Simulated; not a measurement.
# AlO2 (quartet): from Hartree-Fock to the top rungs at a displaced geometry (v2), cc-pVDZ

Aim: climb from Hartree-Fock through coupled cluster for AlO2 (quartet) at one geometry and basis, and see what each rung misses.

Computed with an electronic-structure code, Gaussian basis. Level: cc-pVDZ, core rule «outside noble gas», up to 7 orbitals frozen.

The runs, in order: UHF; CCSD(T) on ROHF; CCSD(T) on UHF; BCCD(T) on ROHF; CISD as a restricted active space (open shells left free, so some higher excitations enter); CCSDT(Q) on ROHF; CCSDT(Q) on UHF.

41 further runs of the same task are left out: 16 for a known fault of the program, 14 that didn't finish, 11 set aside as unsound or not needed. Runs told in other sessions of the task aren't counted.

## 1. What is computed

The geometry is a PBE0/def2-TZVP stationary point (not a proven minimum) with its atoms shifted at random (size 0.100 Å).

3 atoms, charge 0, spin multiplicity 4.

Atoms are counted from 1 here; the program's logs count them from 0.

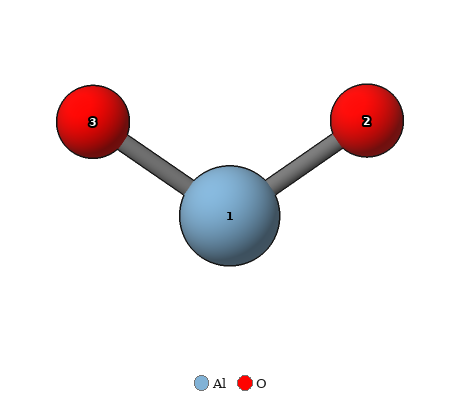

The structure; aluminium light blue, oxygen red; atoms are numbered from 1 in the order of the file.

In the tables R marks a restricted open-shell determinant and U an unrestricted one; energies count from the table's Hartree-Fock row.

## 2. UHF

The input, in.yaml:

```yaml
crystal:
  periodic: [false, false, false]
  atoms:
    - {symbol: Al, position_ang: [0.068665, -0.536500, -0.004071]}
    - {symbol: O, position_ang: [-0.096209, 0.468591, -1.438320]}
    - {symbol: O, position_ang: [-0.019589, 0.436168, 1.445186]}
basis:
  gaussian: {orbitals: cc-pVDZ}
magnetization: {spin_polarized: true, initial_magnetization: 3}
hamiltonian: {xc: hf}
output: {orbitals: {seedname: orbitals}}
```

Run with:

```bash
$ dft run in.yaml --threads 1 --pin off --events-out ev --progress --plain --max-ram 2393MiB
```

What it wrote:

```text
Functional definition: HF
  name "HF"
  cite "Fock, Z. Phys. 61, 126 (1930) doi:10.1007/BF01340294"
  parent pbe
  exchange = exact_x
  correlation = 0
436 factors; integrals over basis functions are off by at most 4.1e-4 eV
mean field evaluation 1: about -10649.6938 eV, gradient 1.8e1 eV
mean field evaluation 2: about -10649.7486 eV, gradient 1.8e1 eV
mean field evaluation 4: about -10652.4605 eV, gradient 5.1e0 eV
mean field evaluation 8: about -10652.8647 eV, gradient 7.6e-1 eV
mean field evaluation 16: about -10655.9786 eV, gradient 2.8e-1 eV
mean field evaluation 32: about -10656.0864 eV, gradient 1.9e-1 eV
mean field evaluation 64: about -10655.8754 eV, gradient 3.5e-1 eV
mean field evaluation 96: about -10655.5424 eV, gradient 1.7e0 eV
mean field evaluation 128: about -10649.1576 eV, gradient 7.3e0 eV
mean field evaluation 160: about -10648.9563 eV, gradient 9.7e0 eV
mean field evaluation 192: about -10652.1404 eV, gradient 6.4e-1 eV
mean field evaluation 224: about -10655.7271 eV, gradient 5.5e-1 eV
mean field evaluation 256: about -10652.9305 eV, gradient 5.3e-2 eV
mean field evaluation 288: about -10656.0827 eV, gradient 3.0e-1 eV
mean field -10656.08664611 eV, -391.6039612897 hartree, gradient 4.6e-6 eV, S^2 3.764207; 8 other end points of the search recorded, 0 dependent functions left out
reference -10656.08664611 eV, -391.6039612897 hartree; 16, 13 occupied and 30, 33 virtual orbitals, 436 factors
Total energy: -10656.08664611 eV, -391.6039612897 hartree
```

It took 2.2 s on 1 thread of Arm Neoverse V1, shared host.

From the report: ⟨S²⟩ of the determinant 3.764 (pure quartet: 3.75).

## 3. CCSD(T) on ROHF

Edit in.yaml of step 2 so:

```diff
@@ -8,4 +8,3 @@
   gaussian: {orbitals: cc-pVDZ}
-magnetization: {spin_polarized: true, initial_magnetization: 3}
-hamiltonian: {xc: hf}
-output: {orbitals: {seedname: orbitals}}
+magnetization: {spin_polarized: false, initial_magnetization: 3}
+correlation: {method: ccsd_t, electrons: outside_noble_gas}
```

The command is unchanged.

What it wrote:

```text
Functional definition: HF
  name "HF"
  cite "Fock, Z. Phys. 61, 126 (1930) doi:10.1007/BF01340294"
  parent pbe
  exchange = exact_x
  correlation = 0
436 factors; integrals over basis functions are off by at most 4.1e-4 eV
mean field evaluation 1: about -10649.1789 eV, gradient 2.2e1 eV
mean field evaluation 2: about -10649.2216 eV, gradient 2.3e1 eV
mean field evaluation 4: about -10649.5976 eV, gradient 2.6e1 eV
mean field evaluation 8: about -10651.1975 eV, gradient 3.8e0 eV
mean field evaluation 16: about -10655.7525 eV, gradient 1.9e-2 eV
mean field evaluation 32: about -10655.8630 eV, gradient 1.0e-1 eV
mean field evaluation 64: about -10655.7491 eV, gradient 2.8e-6 eV
mean field evaluation 96: about -10655.5101 eV, gradient 2.4e-1 eV
mean field evaluation 128: about -10655.8581 eV, gradient 2.0e-1 eV
mean field evaluation 160: about -10655.4931 eV, gradient 6.3e-6 eV
mean field evaluation 192: about -10650.7387 eV, gradient 6.0e0 eV
mean field evaluation 224: about -10655.4931 eV, gradient 3.2e-3 eV
mean field evaluation 256: about -10648.6604 eV, gradient 8.9e0 eV
mean field evaluation 288: about -10655.8589 eV, gradient 3.0e-1 eV
mean field evaluation 320: about -10650.6041 eV, gradient 1.9e0 eV
mean field evaluation 352: about -10651.3957 eV, gradient 5.4e-2 eV
mean field evaluation 384: about -10649.2156 eV, gradient 7.8e0 eV
mean field evaluation 416: about -10654.0459 eV, gradient 8.9e0 eV
mean field evaluation 448: about -10645.6972 eV, gradient 4.4e1 eV
mean field evaluation 480: about -10648.8285 eV, gradient 1.1e1 eV
mean field evaluation 512: about -10645.8999 eV, gradient 3.8e1 eV
mean field evaluation 544: about -10648.2025 eV, gradient 2.7e-1 eV
mean field evaluation 576: about -10654.6885 eV, gradient 5.0e0 eV
mean field evaluation 608: about -10654.3947 eV, gradient 4.8e-4 eV
mean field evaluation 640: about -10655.3947 eV, gradient 9.2e0 eV
mean field evaluation 672: about -10649.5868 eV, gradient 1.6e1 eV
mean field evaluation 704: about -10651.6051 eV, gradient 2.3e-3 eV
mean field evaluation 736: about -10651.5576 eV, gradient 1.5e-3 eV
mean field evaluation 768: about -10649.9237 eV, gradient 2.7e1 eV
mean field evaluation 800: about -10648.4689 eV, gradient 4.2e1 eV
mean field evaluation 832: about -10654.3822 eV, gradient 1.6e-3 eV
mean field evaluation 864: about -10655.7516 eV, gradient 9.2e-2 eV
mean field evaluation 896: about -10651.5377 eV, gradient 1.4e0 eV
mean field evaluation 928: about -10650.6585 eV, gradient 9.7e0 eV
mean field evaluation 960: about -10652.6968 eV, gradient 7.9e-1 eV
mean field evaluation 992: about -10655.8641 eV, gradient 7.5e-3 eV
mean field evaluation 1024: about -10655.7525 eV, gradient 1.4e-6 eV
mean field -10655.86412161 eV, -391.5957836649 hartree, gradient 1.4e-6 eV, S^2 3.750000; 18 other end points of the search recorded, 0 dependent functions left out
mean field evaluation 1056: about -10655.9888 eV, gradient 7.3e-1 eV
mean field evaluation 1088: about -10656.0555 eV, gradient 1.6e-1 eV
mean field evaluation 1120: about -10655.7106 eV, gradient 7.6e-2 eV
mean field evaluation 1152: about -10655.6954 eV, gradient 9.3e-1 eV
mean field evaluation 1184: about -10651.5765 eV, gradient 1.3e0 eV
mean field evaluation 1216: about -10656.0864 eV, gradient 4.9e-2 eV
determinant -10655.86412161 eV, -391.5957836649 hartree, with singles and doubles -10665.36390386 eV, -391.9448942237 hartree
determinant -10655.75252788 eV, -391.5916826711 hartree, with singles and doubles -10665.29967857 eV, -391.9425339877 hartree
determinant -10655.74911874 eV, -391.5915573875 hartree, with singles and doubles -10665.29586063 eV, -391.9423936809 hartree
determinant -10655.49308108 eV, -391.5821481771 hartree, with singles and doubles -10664.97227049 eV, -391.9305019625 hartree
determinant -10654.39472328 eV, -391.5417842722 hartree, with singles and doubles -10664.01310602 eV, -391.8952533185 hartree
determinant -10654.38222749 eV, -391.5413250604 hartree, with singles and doubles -10663.99618886 eV, -391.8946316243 hartree
determinant -10652.68990049 eV, -391.4791331904 hartree, with singles and doubles -10662.22469915 eV, -391.8295305783 hartree
determinant -10655.86412161 eV, -391.5957836649 hartree, with singles and doubles -10665.36817830 eV, -391.9450513062 hartree
determinant -10655.75252788 eV, -391.5916826711 hartree, with singles and doubles -10665.30932297 eV, -391.9428884128 hartree
determinant -10655.74911874 eV, -391.5915573875 hartree, with singles and doubles -10665.30537032 eV, -391.9427431557 hartree
determinant -10655.49308108 eV, -391.5821481771 hartree, with singles and doubles -10664.97539218 eV, -391.9306166828 hartree
7 core orbitals not correlated: weight in the atoms' cores, before any rotation towards them, 1.000 or more for the frozen orbitals, at most 0.000 for the correlated occupied ones
reference -10655.86412161 eV, -391.5957836649 hartree; 9, 6 occupied and 30, 33 virtual orbitals, 436 factors
second order -8.65215593 eV of doubles, -0.14850632 eV of singles
cycle   1  -9.50405725 eV  change   -5.6e-7 eV  update   6.3e-6
perturbative correction -0.18837462 eV, -0.0069226396 hartree
Total energy: -10665.55655348 eV, -391.9519739665 hartree
```

Run time: 15 s. Hardware: 1 thread of Arm Neoverse V1, shared host.

From the report: correlation -9.6924 eV; T1 0.025; largest double amplitude 0.02.

## 4. CCSD(T) on UHF

Edit in.yaml of step 3 so:

```diff
@@ -8,3 +8,3 @@
   gaussian: {orbitals: cc-pVDZ}
-magnetization: {spin_polarized: false, initial_magnetization: 3}
+magnetization: {spin_polarized: true, initial_magnetization: 3}
 correlation: {method: ccsd_t, electrons: outside_noble_gas}
```

Same command.

What it wrote:

```text
Functional definition: HF
  name "HF"
  cite "Fock, Z. Phys. 61, 126 (1930) doi:10.1007/BF01340294"
  parent pbe
  exchange = exact_x
  correlation = 0
436 factors; integrals over basis functions are off by at most 4.1e-4 eV
mean field evaluation 1: about -10649.6938 eV, gradient 1.8e1 eV
mean field evaluation 2: about -10649.7486 eV, gradient 1.8e1 eV
mean field evaluation 4: about -10652.4605 eV, gradient 5.1e0 eV
mean field evaluation 8: about -10652.8647 eV, gradient 7.6e-1 eV
mean field evaluation 16: about -10655.9786 eV, gradient 2.8e-1 eV
mean field evaluation 32: about -10656.0843 eV, gradient 4.5e-2 eV
mean field evaluation 64: about -10652.9306 eV, gradient 1.2e-2 eV
mean field evaluation 96: about -10656.0852 eV, gradient 8.1e-2 eV
mean field evaluation 128: about -10655.7090 eV, gradient 2.9e-2 eV
mean field evaluation 160: about -10656.0850 eV, gradient 7.8e-2 eV
mean field evaluation 192: about -10656.0855 eV, gradient 4.7e-2 eV
mean field evaluation 224: about -10651.5469 eV, gradient 1.0e1 eV
mean field evaluation 256: about -10656.0865 eV, gradient 7.4e-2 eV
mean field evaluation 288: about -10656.0866 eV, gradient 2.5e-6 eV
mean field evaluation 320: about -10655.7107 eV, gradient 3.9e-3 eV
mean field evaluation 352: about -10652.8836 eV, gradient 1.2e-2 eV
mean field evaluation 384: about -10652.6475 eV, gradient 2.8e-1 eV
mean field evaluation 416: about -10652.5246 eV, gradient 2.6e0 eV
mean field evaluation 448: about -10648.8804 eV, gradient 9.3e0 eV
mean field evaluation 480: about -10656.0773 eV, gradient 3.0e-1 eV
mean field evaluation 512: about -10651.4002 eV, gradient 1.8e-2 eV
mean field evaluation 544: about -10652.9434 eV, gradient 7.4e-1 eV
mean field evaluation 576: about -10651.6151 eV, gradient 2.3e-2 eV
mean field evaluation 608: about -10652.1590 eV, gradient 1.3e-2 eV
mean field evaluation 640: about -10649.9426 eV, gradient 4.2e0 eV
mean field evaluation 672: about -10649.4814 eV, gradient 1.3e-2 eV
mean field evaluation 704: about -10651.2452 eV, gradient 1.1e-1 eV
mean field evaluation 736: about -10651.2515 eV, gradient 4.7e-2 eV
mean field evaluation 768: about -10650.3700 eV, gradient 5.1e-2 eV
mean field evaluation 800: about -10648.9813 eV, gradient 7.7e-4 eV
mean field evaluation 832: about -10651.2216 eV, gradient 1.6e1 eV
mean field evaluation 864: about -10647.6420 eV, gradient 2.1e-4 eV
mean field evaluation 896: about -10655.8968 eV, gradient 2.4e0 eV
mean field evaluation 928: about -10656.0866 eV, gradient 5.8e-3 eV
mean field evaluation 960: about -10655.7107 eV, gradient 1.2e-2 eV
mean field evaluation 992: about -10651.6151 eV, gradient 1.4e-2 eV
mean field evaluation 1024: about -10651.8408 eV, gradient 2.2e-2 eV
mean field evaluation 1056: about -10651.8277 eV, gradient 5.0e-1 eV
mean field evaluation 1088: about -10651.6151 eV, gradient 1.3e-2 eV
mean field evaluation 1120: about -10649.6262 eV, gradient 1.1e1 eV
mean field evaluation 1152: about -10656.0866 eV, gradient 2.9e-3 eV
mean field evaluation 1184: about -10655.9761 eV, gradient 9.4e-2 eV
mean field evaluation 1216: about -10651.2442 eV, gradient 1.0e-1 eV
mean field evaluation 1248: about -10651.3978 eV, gradient 6.3e-1 eV
mean field evaluation 1280: about -10651.9139 eV, gradient 5.4e-1 eV
mean field evaluation 1312: about -10653.0449 eV, gradient 4.8e0 eV
mean field evaluation 1344: about -10651.7982 eV, gradient 8.8e-4 eV
mean field evaluation 1376: about -10651.8342 eV, gradient 2.2e-2 eV
mean field evaluation 1408: about -10654.1242 eV, gradient 1.7e1 eV
mean field evaluation 1440: about -10652.8956 eV, gradient 1.4e0 eV
mean field evaluation 1472: about -10652.9297 eV, gradient 1.8e-1 eV
mean field evaluation 1504: about -10652.9306 eV, gradient 7.0e-6 eV
mean field -10656.08664611 eV, -391.6039612897 hartree, gradient 2.5e-6 eV, S^2 3.764207; 18 other end points of the search recorded, 0 dependent functions left out
determinant -10656.08664611 eV, -391.6039612897 hartree, with singles and doubles -10665.36897615 eV, -391.9450806266 hartree
determinant -10655.98032243 eV, -391.6000539664 hartree, with singles and doubles -10665.30631118 eV, -391.9427777315 hartree
determinant -10655.97674169 eV, -391.5999223765 hartree, with singles and doubles -10665.30246835 eV, -391.9426365102 hartree
determinant -10655.71073290 eV, -391.5901467341 hartree, with singles and doubles -10664.97843303 eV, -391.9307284318 hartree
determinant -10652.93058026 eV, -391.4879780090 hartree, with singles and doubles -10664.40515325 eV, -391.9096607884 hartree
determinant -10652.88355138 eV, -391.4862497293 hartree, with singles and doubles -10662.22785560 eV, -391.8296465756 hartree
determinant -10656.08664611 eV, -391.6039612897 hartree, with singles and doubles -10665.37284924 eV, -391.9452229601 hartree
determinant -10655.98032243 eV, -391.6000539664 hartree, with singles and doubles -10665.31472239 eV, -391.9430868378 hartree
determinant -10655.97674169 eV, -391.5999223765 hartree, with singles and doubles -10665.31076812 eV, -391.9429415210 hartree
determinant -10655.71073290 eV, -391.5901467341 hartree, with singles and doubles -10664.98096835 eV, -391.9308216031 hartree
7 core orbitals not correlated: weight in the atoms' cores, before any rotation towards them, 1.000 or more for the frozen orbitals, at most 0.000 for the correlated occupied ones
reference -10656.08664611 eV, -391.6039612897 hartree; 9, 6 occupied and 30, 33 virtual orbitals, 436 factors
second order -8.57818763 eV of doubles, -0.00000000 eV of singles
cycle   1  -9.28620371 eV  change   -5.9e-7 eV  update   5.5e-6
perturbative correction -0.18477982 eV, -0.0067905330 hartree
Total energy: -10665.55762964 eV, -391.9520135147 hartree
```

Run time: 18 s. Hardware: 1 thread of Arm Neoverse V1, shared host.

From the report: ⟨S²⟩ of the determinant 3.764 (pure quartet: 3.75); correlation -9.4710 eV; T1 0.020; largest double amplitude 0.02.

## 5. BCCD(T) on ROHF

Edit in.yaml of step 4 so:

```diff
@@ -8,3 +8,3 @@
   gaussian: {orbitals: cc-pVDZ}
-magnetization: {spin_polarized: true, initial_magnetization: 3}
-correlation: {method: ccsd_t, electrons: outside_noble_gas}
+magnetization: {spin_polarized: false, initial_magnetization: 3}
+correlation: {method: bccd_t, electrons: outside_noble_gas}
```

Same command.

What it wrote:

```text
Functional definition: HF
  name "HF"
  cite "Fock, Z. Phys. 61, 126 (1930) doi:10.1007/BF01340294"
  parent pbe
  exchange = exact_x
  correlation = 0
436 factors; integrals over basis functions are off by at most 4.1e-4 eV
mean field evaluation 1: about -10649.1789 eV, gradient 2.2e1 eV
mean field evaluation 2: about -10649.2216 eV, gradient 2.3e1 eV
mean field evaluation 4: about -10649.5976 eV, gradient 2.6e1 eV
mean field evaluation 8: about -10651.1975 eV, gradient 3.8e0 eV
mean field evaluation 16: about -10655.7525 eV, gradient 1.9e-2 eV
mean field evaluation 32: about -10655.8630 eV, gradient 1.0e-1 eV
mean field evaluation 64: about -10655.7491 eV, gradient 2.8e-6 eV
mean field evaluation 96: about -10655.5101 eV, gradient 2.4e-1 eV
mean field evaluation 128: about -10655.8581 eV, gradient 2.0e-1 eV
mean field evaluation 160: about -10655.4931 eV, gradient 6.3e-6 eV
mean field evaluation 192: about -10650.7387 eV, gradient 6.0e0 eV
mean field evaluation 224: about -10655.4931 eV, gradient 3.2e-3 eV
mean field evaluation 256: about -10648.6604 eV, gradient 8.9e0 eV
mean field evaluation 288: about -10655.8589 eV, gradient 3.0e-1 eV
mean field evaluation 320: about -10650.6041 eV, gradient 1.9e0 eV
mean field evaluation 352: about -10651.3957 eV, gradient 5.4e-2 eV
mean field evaluation 384: about -10649.2156 eV, gradient 7.8e0 eV
mean field evaluation 416: about -10654.0459 eV, gradient 8.9e0 eV
mean field evaluation 448: about -10645.6972 eV, gradient 4.4e1 eV
mean field evaluation 480: about -10648.8285 eV, gradient 1.1e1 eV
mean field evaluation 512: about -10645.8999 eV, gradient 3.8e1 eV
mean field evaluation 544: about -10648.2025 eV, gradient 2.7e-1 eV
mean field evaluation 576: about -10654.6885 eV, gradient 5.0e0 eV
mean field evaluation 608: about -10654.3947 eV, gradient 4.8e-4 eV
mean field evaluation 640: about -10655.3947 eV, gradient 9.2e0 eV
mean field evaluation 672: about -10649.5868 eV, gradient 1.6e1 eV
mean field evaluation 704: about -10651.6051 eV, gradient 2.3e-3 eV
mean field evaluation 736: about -10651.5576 eV, gradient 1.5e-3 eV
mean field evaluation 768: about -10649.9237 eV, gradient 2.7e1 eV
mean field evaluation 800: about -10648.4689 eV, gradient 4.2e1 eV
mean field evaluation 832: about -10654.3822 eV, gradient 1.6e-3 eV
mean field evaluation 864: about -10655.7516 eV, gradient 9.2e-2 eV
mean field evaluation 896: about -10651.5377 eV, gradient 1.4e0 eV
mean field evaluation 928: about -10650.6585 eV, gradient 9.7e0 eV
mean field evaluation 960: about -10652.6968 eV, gradient 7.9e-1 eV
mean field evaluation 992: about -10655.8641 eV, gradient 7.5e-3 eV
mean field evaluation 1024: about -10655.7525 eV, gradient 1.4e-6 eV
mean field -10655.86412161 eV, -391.5957836649 hartree, gradient 1.4e-6 eV, S^2 3.750000; 18 other end points of the search recorded, 0 dependent functions left out
mean field evaluation 1056: about -10655.9888 eV, gradient 7.3e-1 eV
mean field evaluation 1088: about -10656.0555 eV, gradient 1.6e-1 eV
mean field evaluation 1120: about -10655.7106 eV, gradient 7.6e-2 eV
mean field evaluation 1152: about -10655.6954 eV, gradient 9.3e-1 eV
mean field evaluation 1184: about -10651.5765 eV, gradient 1.3e0 eV
mean field evaluation 1216: about -10656.0864 eV, gradient 4.9e-2 eV
determinant -10655.86412161 eV, -391.5957836649 hartree, with singles and doubles -10665.36390386 eV, -391.9448942237 hartree
determinant -10655.75252788 eV, -391.5916826711 hartree, with singles and doubles -10665.29967857 eV, -391.9425339877 hartree
determinant -10655.74911874 eV, -391.5915573875 hartree, with singles and doubles -10665.29586063 eV, -391.9423936809 hartree
determinant -10655.49308108 eV, -391.5821481771 hartree, with singles and doubles -10664.97227049 eV, -391.9305019625 hartree
determinant -10654.39472328 eV, -391.5417842722 hartree, with singles and doubles -10664.01310602 eV, -391.8952533185 hartree
determinant -10654.38222749 eV, -391.5413250604 hartree, with singles and doubles -10663.99618886 eV, -391.8946316243 hartree
determinant -10652.68990049 eV, -391.4791331904 hartree, with singles and doubles -10662.22469915 eV, -391.8295305783 hartree
determinant -10655.86412161 eV, -391.5957836649 hartree, with singles and doubles -10665.36817830 eV, -391.9450513062 hartree
determinant -10655.75252788 eV, -391.5916826711 hartree, with singles and doubles -10665.30932297 eV, -391.9428884128 hartree
determinant -10655.74911874 eV, -391.5915573875 hartree, with singles and doubles -10665.30537032 eV, -391.9427431557 hartree
determinant -10655.49308108 eV, -391.5821481771 hartree, with singles and doubles -10664.97539218 eV, -391.9306166828 hartree
7 core orbitals not correlated: weight in the atoms' cores, before any rotation towards them, 1.000 or more for the frozen orbitals, at most 0.000 for the correlated occupied ones
reference -10655.86412161 eV, -391.5957836649 hartree; 9, 6 occupied and 30, 33 virtual orbitals, 436 factors
second order -8.65215593 eV of doubles, -0.14850632 eV of singles
cycle   1  -9.47841791 eV  change    2.6e-2 eV  update   1.3e-2
cycle   2  -9.47932470 eV  change   -9.1e-4 eV  update   3.4e-3
cycle   3  -9.47966887 eV  change   -3.4e-4 eV  update   1.6e-3
cycle   4  -9.47834389 eV  change    1.3e-3 eV  update   5.1e-4
cycle   5  -9.47839065 eV  change   -4.7e-5 eV  update   2.8e-4
cycle   6  -9.47842246 eV  change   -3.2e-5 eV  update   1.1e-4
cycle   7  -9.47838379 eV  change    3.9e-5 eV  update   5.4e-5
cycle   8  -9.47836898 eV  change    1.5e-5 eV  update   2.0e-5
cycle   9  -9.47836162 eV  change    7.4e-6 eV  update   1.1e-5
perturbative correction -0.21432955 eV, -0.0078764658 hartree
Total energy: -10665.55681278 eV, -391.9519834955 hartree
```

It took 16 s on 1 thread of Arm Neoverse V1, shared host.

From the report: correlation -9.6927 eV; largest double amplitude 0.02.

(Continued in part 2 of 2.)
